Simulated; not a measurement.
# From PBE to G0W0: InSe (layers cut from the bulk crystal), part 2 of 3

Aim: the quasiparticle gap of InSe (layers cut from the bulk crystal), starting from PBE.

PBE, then G0W0 on it, plane waves, PAW. Known limits of the many-body steps: finite bands, screening cutoff and k mesh; no spin-orbit coupling in G0W0; d shells not analysed; screening cutoff under 40 eV in some runs.

So far. Step 2 (Relaxing the structure): The program's warnings for this run: band table not solved further.

## 3. Bands along the symmetry lines

Levels along a band path and on the mesh show where this functional puts the band edges.

This step: DFT, PBE, plane waves, PAW.

The cell differs from the one that the last finished run ended in (c 73.900 → 67.200 Å).

The input, input.yaml:

```yaml
crystal:
  lattice:
    - [4.0343717176, 0.0, 0.0]
    - [-2.0171858588, 3.4938683957, 0.0]
    - [0.0, 0.0, 67.2]
  atoms:
    - { symbol: Se, position: [0.3333333333, 0.6666666667, 0.3362946616] }
    - { symbol: In, position: [0.6666666667, 0.3333333333, 0.3554941913] }
    - { symbol: In, position: [0.6666666667, 0.3333333333, 0.3970705408] }
    - { symbol: Se, position: [0.3333333333, 0.6666666667, 0.4162101768] }
    - { symbol: Se, position: [0.6666666667, 0.3333333333, 0.4601272497] }
    - { symbol: In, position: [0.0, 0.0, 0.4792241869] }
    - { symbol: In, position: [0.0, 0.0, 0.5207758131] }
    - { symbol: Se, position: [0.6666666667, 0.3333333333, 0.5398727503] }
    - { symbol: Se, position: [0.3333333333, 0.6666666667, 0.5837898232] }
    - { symbol: In, position: [0.6666666667, 0.3333333333, 0.6029294592] }
    - { symbol: In, position: [0.6666666667, 0.3333333333, 0.6445058087] }
    - { symbol: Se, position: [0.3333333333, 0.6666666667, 0.6637053384] }
  periodic: [true, true, false]
kpoints:
  mp_grid: { grid: [6, 6, 1] }
  band_path:
    path:
      - [0, 0, 0]
      - [0.5, 0, 0]
      - [0.3333333333333, 0.3333333333333, 0]
      - [0, 0, 0]
    npoints: 10
hamiltonian:
  xc: pbe
scf:
  occupations: { method: fermi_dirac, width: 0.02 }
  n_extra_bands: 8
output:
  eigenvalues: true
  forces: true
  stress: true
  write_density: true
  write_potential: true
  elf: true
  volumetric_format: npy
```

Started as:

```console
$ dft run input.yaml --threads 3 --pin off --max-ram 92160MiB --backend cuda --events-out ev --progress --plain --runs-dir out --devices 1 --max-vram 13GiB
```

Numbers of over 12 decimals in the logs are rounded to 6 here.

Output:

```text
[...]
GPUs: using 1 of 1 available (devices: 1).
[...]
GPU FFT provider: cuFFT
GPU libraries: cuBLAS 13.8.2, cuFFT 12.4.0, cuSOLVER 12.3.4
Crystal: 12 atoms, lattice volume = 947.222 Å³
Basis set: ecut = 420 eV, 18573 PW (Γ), exchange–correlation on 54×54×900 points (8 copies of the dense FFT grid, shifted against one another)
Bands: 95, of which v1, the nominal top of the filled ones, is band 87 counted from 1 (86 counted from 0)
Symmetry: 12 space group operations
[...]
k-points: 7 of 36 (time reversal used)
[...]
GPU buffer pool allocated for 328050 grid points (all kernels)
[...]
SCF iter   1: F=—  HF=-66407.690586 eV  |F-HF|=—  |Δ(HF+E_count)|=         —  Δρ=1.16e-3  dr2=8.37e-2  ethr=1.77e-3  ⟨swp⟩=9.7  Hψ=3296  notcnv=0  defer=1
[...]
SCF iter  10: F=-66407.681110 eV  HF=-66407.681110 eV  |F-HF|=9.53e-9  |Δ(HF+E_count)|=   1.67e-8  Δρ=5.33e-7  dr2=3.93e-9  ethr=5.75e-11  ⟨swp⟩=22.7  Hψ=6763  notcnv=0
SCF 1 converged in 10 iterations: F = -66407.681110 eV  dr2 = 3.93e-9
[...]
NSCF: frozen V_eff on 31 k-points
SCF converged after 10 iterations
Free energy (F): -66407.681110 eV
[...]
Internal energy: -66407.681110 eV  (E = F + TS)
E sigma→0 (E₀):  -66407.681110 eV
Fermi energy:    -5.109149 eV
[...]
--- Forces (eV/Å), atoms counted from 1 ---
  atom   1  Se    -0.00000000    -0.00000000    -0.07625798
  atom   2  In     0.00000000     0.00000000    -0.07139274
  atom   3  In     0.00000000     0.00000000    -0.00019327
  atom   4  Se     0.00000000    -0.00000000    -0.02140322
  atom   5  Se    -0.00000000    -0.00000000     0.01244816
  atom   6  In     0.00000000     0.00000000    -0.00700265
  atom   7  In     0.00000000     0.00000000     0.00700265
  atom   8  Se    -0.00000000    -0.00000000    -0.01244816
  atom   9  Se     0.00000000    -0.00000000     0.02140322
  atom  10  In     0.00000000     0.00000000     0.00019327
  atom  11  In     0.00000000     0.00000000     0.07139274
  atom  12  Se    -0.00000000    -0.00000000     0.07625798
  max |Σ_I F_I| component: 6.48e-17 eV/Å
--- 2D stress c σ (N/m, compression-positive) ---
        4.020157       0.000000       0.000000
        0.000000       4.020157       0.000000
        0.000000       0.000000       0.000000
  P = ½ c Tr σ = 4.0202 N/m
--- Band table (eV; the first three rows and the last of 7) ---
  k-point 0: bands = [... 83 lower, -6.3550, -6.3550, -6.0890, -5.5384, -4.6965, -4.1492, -3.7290, -3.1745, ... 4 higher]
  k-point 1: bands = [... 83 lower, -6.5940, -6.2063, -5.8835, -5.5692, -3.6056, -3.4457, -3.2570, -2.5364, ... 4 higher]
  k-point 2: bands = [... 83 lower, -7.0306, -6.4531, -6.3525, -6.2370, -3.6815, -3.6727, -3.4245, -3.4053, ... 4 higher]
  k-point 6: bands = [... 83 lower, -7.2453, -7.0906, -6.9740, -6.8617, -3.5441, -3.4293, -3.4049, -2.9373, ... 4 higher]
```

Elapsed: 12 s, on 1 × NVIDIA H100 80GB HBM3 (shared by 6 runs) with 3 threads of AMD EPYC 7R13 (Zen 3), shared host; peak memory 1.4 GiB; 21 s of CPU time.

This step gave:

```
filled bands                    : 87
gap                             : 0.7836 eV
valence top at                  : k = (0.100, 0.000, 0.000)
conduction bottom at            : Γ
least direct gap                : 0.8419 eV
cell height                     : 67.2 Å
thickness between outer atoms   : 22.00 Å
ionisation potential (top face) : 5.480 eV
electron affinity (top face)    : 4.696 eV
```

Over mesh and path the gap is 0.784 eV, from k = (0.100, 0.000, 0.000) to k = Γ. The least direct gap found is 0.842 eV, at k = Γ. On the 6×6×1 mesh alone the same run gives 0.842 eV, so that mesh misses an edge of PBE: 0.842 − 0.784 = +0.058 eV.

Electronic bands along the path, in eV, zero at the top of the highest nominally filled band:

| point | band 84 | band 85 | band 86 | band 87 | band 88 | band 89 | band 90 | band 91 |
| --- | --- | --- | --- | --- | --- | --- | --- | --- |
| Γ | -0.87 | -0.87 | -0.61 | -0.06 | 0.78 | 1.33 | 1.75 | 2.31 |
| M | -1.75 | -1.48 | -1.41 | -1.28 | 1.46 | 1.55 | 1.78 | 1.79 |
| K | -1.77 | -1.61 | -1.49 | -1.38 | 1.94 | 2.05 | 2.08 | 2.54 |
| Γ | -0.87 | -0.87 | -0.61 | -0.06 | 0.78 | 1.33 | 1.75 | 2.31 |

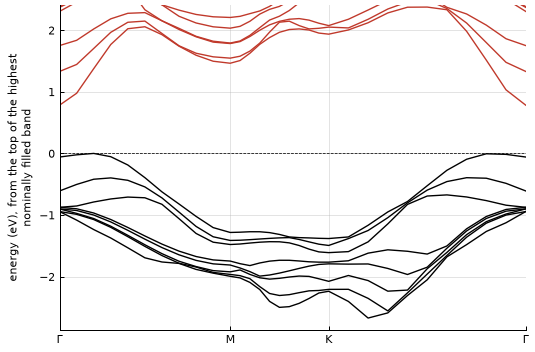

Electronic bands along the path; lines of filled and empty bands in two colours.

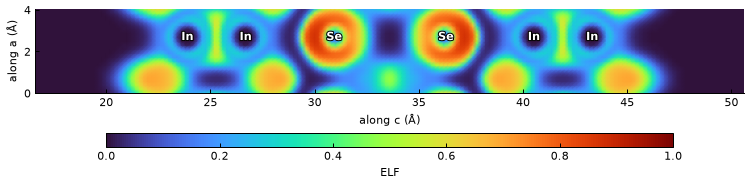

ELF in the ca plane at fractional y = 0.333, with atoms of In and Se within 0.2 Å of it. It is the smooth field of the valence electrons, not physical close to the nuclei. The far vacuum is left out of the map.

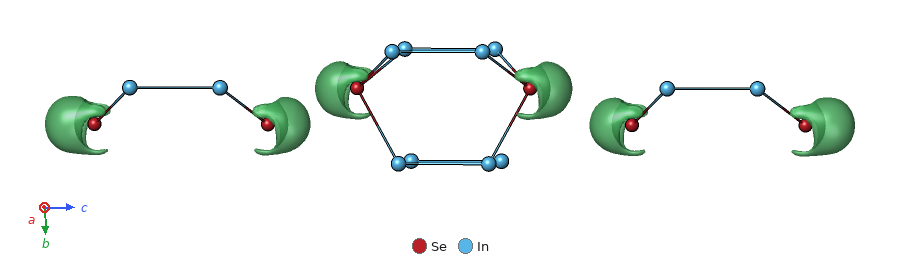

Surface of ELF = 0.8.

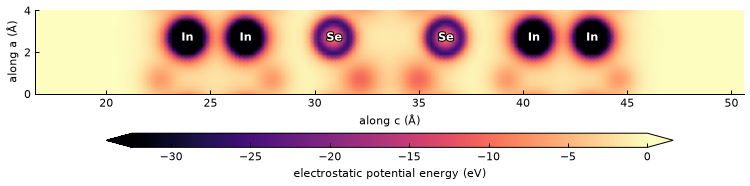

Electrostatic potential energy in the ca plane at fractional y = 0.333, with atoms of In and Se within 0.2 Å of it. With pseudopotentials it is smooth inside the atoms' cores, unlike the true potential. The far vacuum is left out of the map.

## 4. One-shot GW

G0W0 replaces the xc potential by a self-energy built once from the orbitals of the start. Levels are corrected in the window of bands that the input names, at points of the mesh.

This step: G0W0 on PBE, plane waves, PAW.

input.yaml, the sections that differ from step 3:

```yaml
kpoints:
  mp_grid: { grid: [6, 6, 1] }
scf:
  occupations: { method: fixed }
  convergence: { dr2_threshold: 1.0e-10 }
gw:
  n_empty_bands: 1259
  ecut_chi: 70.0
  qp_bands: [v4, c4]
  qp_kpoints: band_edges
  screening: { model: contour_deformation }
# crystal, hamiltonian: as in step 3
# output: removed
```

Output:

```text
GPUs: using 1 of 1 available (devices: 1).
[...]
GPU FFT provider: cuFFT
GPU libraries: cuBLAS 13.8.2, cuFFT 12.4.0, cuSOLVER 12.3.4
Crystal: 12 atoms, lattice volume = 947.222 Å³
Basis set: ecut = 420 eV, 18573 PW (Γ)
Bands: 105, of which v1, the nominal top of the filled ones, is band 87 counted from 1 (86 counted from 0)
Symmetry: 12 space group operations
[...]
k-points: 7 of 36 (time reversal used)
[...]
GPU buffer pool allocated for 328050 grid points (all kernels)
[...]
SCF iter   1: F=—  HF=-66407.690413 eV  |F-HF|=—  |Δ(HF+E_count)|=         —  Δρ=1.17e-3  dr2=8.26e-2  ethr=1.77e-3  ⟨swp⟩=6.4  Hψ=2666  notcnv=0  defer=109
[...]
SCF iter  14: F=-66407.681229 eV  HF=-66407.681229 eV  |F-HF|=1.02e-9  |Δ(HF+E_count)|=  1.89e-10  Δρ=2.18e-8  dr2=1.31e-11  ethr=1.00e-12  ⟨swp⟩=20.1  Hψ=4062  notcnv=0
SCF 1 converged in 14 iterations: F = -66407.681229 eV  dr2 = 1.31e-11
[...]
the band table was solved once the SCF had ended and its energy, with any forces and stress, was formed, with the checks that follow a solve (3519 applications of the Hamiltonian). They found nothing against the state; the energy, forces and stress were not computed again (output.eigenvalues in the input reference)
[...]
G₀W₀ screening: q 1/7
[... further progress lines ...]
SCF converged after 14 iterations
Free energy (F): -66407.681229 eV
[...]
Internal energy: -66407.681229 eV  (E = F + TS)
E sigma→0 (E₀):  -66407.681229 eV
Fermi energy:    -5.538263 eV
[...]
--- Band table (eV; the first three rows and the last of 7) ---
  k-point 0: bands = [... 83 lower, -6.3549, -6.3549, -6.0889, -5.5383, -4.6964, -4.1491, -3.7289, -3.1744, ... 14 higher]
  k-point 1: bands = [... 83 lower, -6.5940, -6.2062, -5.8834, -5.5691, -3.6055, -3.4456, -3.2569, -2.5363, ... 14 higher]
  k-point 2: bands = [... 83 lower, -7.0305, -6.4530, -6.3524, -6.2369, -3.6814, -3.6726, -3.4244, -3.4052, ... 14 higher]
  k-point 6: bands = [... 83 lower, -7.2452, -7.0904, -6.9739, -6.8616, -3.5440, -3.4293, -3.4047, -2.9372, ... 14 higher]
  ° read free of the cell's end (the report's vacuum.weakly_bound_levels)
--- G₀W₀: contour deformation, 7 samples at zero and on the imaginary axis and 2 off it, 36 q-points, 1259 empty bands' worth ---
  eigenvalues of the whole cell's RPA ε∞ on this k-mesh (on a slab, of 1 + 4πα/V) = 1.3248, 3.6946, 3.6946; static W/v taken at q = 0 is 0.365359
  gw.qp_kpoints: band_edges: 7 of 7 stored k-points solved, in 1 pass; an edge of the gap read off the rows below is read off those points alone
  `?` marks the rows in doubt; gw_qp.tsv's column doubts and the gw_qp event give each row's grounds
    ik  band        ε_KS         Σx   Σc(E_QP)       V_xc       Z   E_QP_lin       E_QP  E_QP is
     0    84     -6.3549   -17.9552     1.8064   -15.6931  0.7425    -6.8165    -6.8106  root
     0    85     -6.3549   -17.9552     1.8064   -15.6931  0.7425    -6.8165    -6.8106  root
     0    86     -6.0889   -15.2512     1.1521   -13.6054  0.7328    -6.5692    -6.5826  root
     0    87     -5.5383   -15.2174     0.8494   -14.0837  0.7525    -5.8240    -5.8226  root
     0    88     -4.6964   -10.6781    -2.6991   -13.6100  0.7758    -4.4629    -4.4636  root
     0    89     -4.1491   -10.8768    -2.7106   -13.9757  0.7569    -3.7791    -3.7608  root
     0    90     -3.7289   -10.7037    -3.0685   -14.1972  0.7584    -3.2950    -3.3040  root ?
     0    91     -3.1744    -8.3563    -3.5614   -12.3153  0.7728    -2.7804    -2.7767  root
     1    84     -6.5940   -17.7742     1.8712   -15.4242  0.7408    -7.0793    -7.0727  root
     1    85     -6.2062   -15.6015     1.4545   -13.5963  0.7394    -6.7514    -6.7568  root ?
     1    86     -5.8834   -15.9352     1.3747   -14.0771  0.7421    -6.3874    -6.3669  root
     1    87     -5.5691   -16.2203     1.2275   -14.5665  0.7507    -5.9994    -5.9954  root
     1    88     -3.6055   -10.9989    -3.1341   -14.5876  0.7662    -3.1462    -3.1509  root
     1    89     -3.4456   -10.8041    -3.2031   -14.4944  0.7582    -2.9497    -2.9584  root
     1    90     -3.2569   -10.9468    -3.3250   -14.7797  0.7577    -2.7368    -2.7491  root
     1    91     -2.5363    -7.5302    -3.7209   -11.6104  0.7623    -2.1792    -2.1770  root
     2    84     -7.0305   -17.4897     2.0084   -14.9632  0.7360    -7.5571    -7.5485  root
     2    85     -6.4530   -15.5623     1.4837   -13.5359  0.7398    -7.0066    -6.9958  root
     2    86     -6.3524   -15.5958     1.4324   -13.6208  0.7405    -6.9071    -6.8950  root
     2    87     -6.2369   -15.6007     1.3538   -13.7344  0.7476    -6.7568    -6.7493  root
     2    88     -3.6814    -7.2173    -3.3257   -10.7595  0.7794    -3.4639    -3.4649  root
     2    89     -3.6726    -8.9734    -3.3404   -12.6754  0.7730    -3.3082    -3.3111  root
     2    90     -3.4244    -9.0813    -3.3704   -12.8454  0.7642    -3.0255    -3.0307  root
     2    91     -3.4052    -9.7818    -3.3976   -13.6443  0.7601    -2.9301    -2.9403  root
     3    84     -7.2272   -17.3761     2.0722   -14.7709  0.7331    -7.7699    -7.7602  root
     3    85     -6.9586   -15.0329     1.5626   -12.8807  0.7330    -7.5653    -7.5482  root
     3    86     -6.8927   -15.1459     1.5510   -13.0076  0.7346    -7.4920    -7.4800  root
     3    87     -6.7629   -15.1088     1.4469   -13.1158  0.7460    -7.3178    -7.3090  root
     3    88     -4.0160    -8.8608    -3.2448   -12.4206  0.7774    -3.6992    -3.7011  root
     3    89     -3.9333    -8.2327    -3.1649   -11.6411  0.7756    -3.6887    -3.6898  root
     3    90     -3.6962    -8.8344    -3.2602   -12.4251  0.7681    -3.3610    -3.3657  root
     3    91     -3.6881    -9.3601    -3.3053   -13.0720  0.7645    -3.2749    -3.2815  root
     4    84     -7.1136   -16.8116     2.0818   -14.1894  0.7393    -7.6768    -7.6540  root
     4    85     -6.1714   -15.7302     1.4158   -13.7901  0.7440    -6.7067    -6.6957  root
     4    86     -6.0756   -16.0085     1.4269   -14.0641  0.7421    -6.6018    -6.5931  root
     4    87     -6.0046   -16.1385     1.4084   -14.2415  0.7470    -6.4998    -6.4932  root
     4    88     -3.1043   -10.7665    -3.4743   -14.7617  0.7589    -2.5752    -2.5834  root
     4    89     -2.9890   -10.9722    -3.5009   -15.0333  0.7504    -2.4160    -2.4288  root
     4    90     -2.9039   -10.9540    -3.5462   -15.0572  0.7510    -2.3360    -2.3468  root
     4    91     -2.7215    -7.5623    -3.5117   -11.3500  0.7664    -2.4436    -2.4455  root
     5    84     -7.1068   -16.8992     2.1480   -14.2276  0.7221    -7.6409    -7.6305  root
     5    85     -6.8239   -15.3232     1.5684   -13.1824  0.7367    -7.4105    -7.3963  root
     5    86     -6.7065   -15.3589     1.4967   -13.2895  0.7378    -7.2937    -7.2792  root
     5    87     -6.5779   -15.5204     1.4523   -13.5220  0.7460    -7.1331    -7.1239  root
     5    88     -3.4076    -8.4211    -3.3021   -12.0091  0.7710    -3.1201    -3.1217  root
     5    89     -3.2698    -9.4556    -3.3893   -13.2489  0.7649    -2.8616    -2.8659  root
     5    90     -3.2440    -7.7961    -3.2358   -11.2725  0.7652    -3.0017    -3.0033  root
     5    91     -3.2101    -8.6153    -3.3203   -12.2581  0.7628    -2.8848    -2.8876  root
     6    84     -7.2452   -16.8203     2.2761   -13.9898  0.7088    -7.8147    -7.7996  root
     6    85     -7.0904   -14.8446     1.4468   -12.8034  0.7496    -7.6962    -7.6848  root
     6    86     -6.9739   -15.0674     1.4615   -13.0116  0.7423    -7.5849    -7.5682  root
     6    87     -6.8616   -15.6174     1.5768   -13.4776  0.7408    -7.4356    -7.4245  root
     6    88     -3.5440    -7.2717    -3.2237   -10.6950  0.7733    -3.3435    -3.3444  root
     6    89     -3.4293    -6.9534    -3.2008   -10.3295  0.7690    -3.2531    -3.2539  root
     6    90     -3.4047    -7.1147    -3.2454   -10.5083  0.7760    -3.2561    -3.2566  root
     6    91     -2.9372   -10.0970    -3.6148   -14.2336  0.7591    -2.4060    -2.4154  root
```

The job ended after 3.4 min (1 × NVIDIA H100 80GB HBM3 (shared by 6 runs) with 3 threads; peak memory 6.7 GiB; 5.3 min of CPU time).

Numbers from this step:

- bands summed: 1346
- plane waves in the screening matrix: 1261
- q-points in the mesh: 36
- G0W0 gap over the corrected points: 1.359 eV
- k of the valence top: 0, 0, 0
- k of the conduction bottom: 0, 0, 0
- starting gap on the mesh: 0.8419 eV
- Z at the valence top: 0.7525
- Z at the conduction bottom: 0.7758
- least direct G0W0 gap over the corrected points: 1.359 eV

Over all 7 irreducible mesh points the G0W0 gap is 1.359 eV, direct, at k = Γ. The PBE gap of this run on the mesh is 0.842 eV. The two states that bound the G0W0 gap lie that far apart at the start, so the correction of the gap is 1.359 − 0.842 = +0.517 eV. The program marks 2 of the 56 corrected levels as in doubt (Σc rises), neither edge state among them.

Labels follow the order of the start: v1 is the top filled band, c1 the lowest empty one; levels that stay degenerate share a row, the window can cut a multiplet, doubted levels are not marked in this list, bands outside the window were not corrected, and the list may be a part of the corrected levels. The levels before and after the correction (eV, zero at the valence-band top of each column):

|  | conduction bottom | valence top |
| --- | --- | --- |
| Kohn-Sham | 0.84 | 0.00 |
| G0W0 | 1.36 | 0.00 |

|  | level | occupation | energy (eV) |
| --- | --- | --- | --- |
| Kohn-Sham | Γ v4-v3 | 2 | -0.817 |
| Kohn-Sham | Γ v2 | 2 | -0.551 |
| Kohn-Sham | Γ v1 | 2 | 0.000 |
| Kohn-Sham | Γ c1 | 0 | 0.842 |
| Kohn-Sham | Γ c2 | 0 | 1.389 |
| Kohn-Sham | Γ c3 | 0 | 1.809 |
| Kohn-Sham | Γ c4 | 0 | 2.364 |
| G0W0 | Γ v4-v3 | 2 | -0.988 |
| G0W0 | Γ v2 | 2 | -0.760 |
| G0W0 | Γ v1 | 2 | 0.000 |
| G0W0 | Γ c1 | 0 | 1.359 |
| G0W0 | Γ c2 | 0 | 2.062 |
| G0W0 | Γ c3 | 0 | 2.519 |
| G0W0 | Γ c4 | 0 | 3.046 |

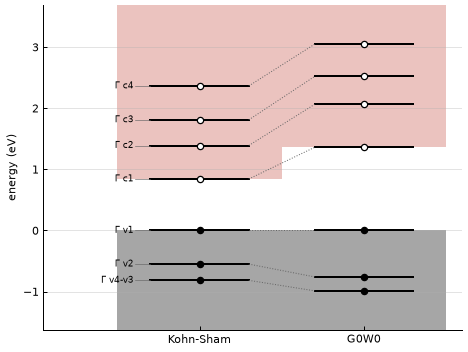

Levels before and after the correction. Shaded: valence and conduction bands. Filled marks are occupied levels, open marks empty ones.

The parts of the quasiparticle energy for the two states that bound the G0W0 gap, in eV on the run's own scale (QP = start + Σx + Σc − Vxc, with Σc at the quasiparticle energy):

| edge | k | band | start | Σx | Σc | Vxc | Z | QP |
| --- | --- | --- | --- | --- | --- | --- | --- | --- |
| valence top | Γ | 87 | −5.538 | −15.217 | 0.849 | −14.084 | 0.752 | −5.823 |
| conduction bottom | Γ | 88 | −4.696 | −10.678 | −2.699 | −13.610 | 0.776 | −4.464 |

(Part 2 of 3 ends here.)

[Paths, hosts, dates, memory and timing lines, banners, echoed tables and standing remarks are left out of the program output.]

[Logs are printed without paths, hosts, clocks, repeated set-up lines and the standing remarks that a program may print on its own settings, such as how far it seeks lower states.]

[Runs of the session that timed out or met a known fault of the program may be left out.]

[Cells called generated may have been cut or substituted from an entry of the Crystallography Open Database or the Materials Project.]

[Hosts, paths, dates, database ids (printed as entryN), source tags and the programs' standing remarks are cut or masked in the printed files.]
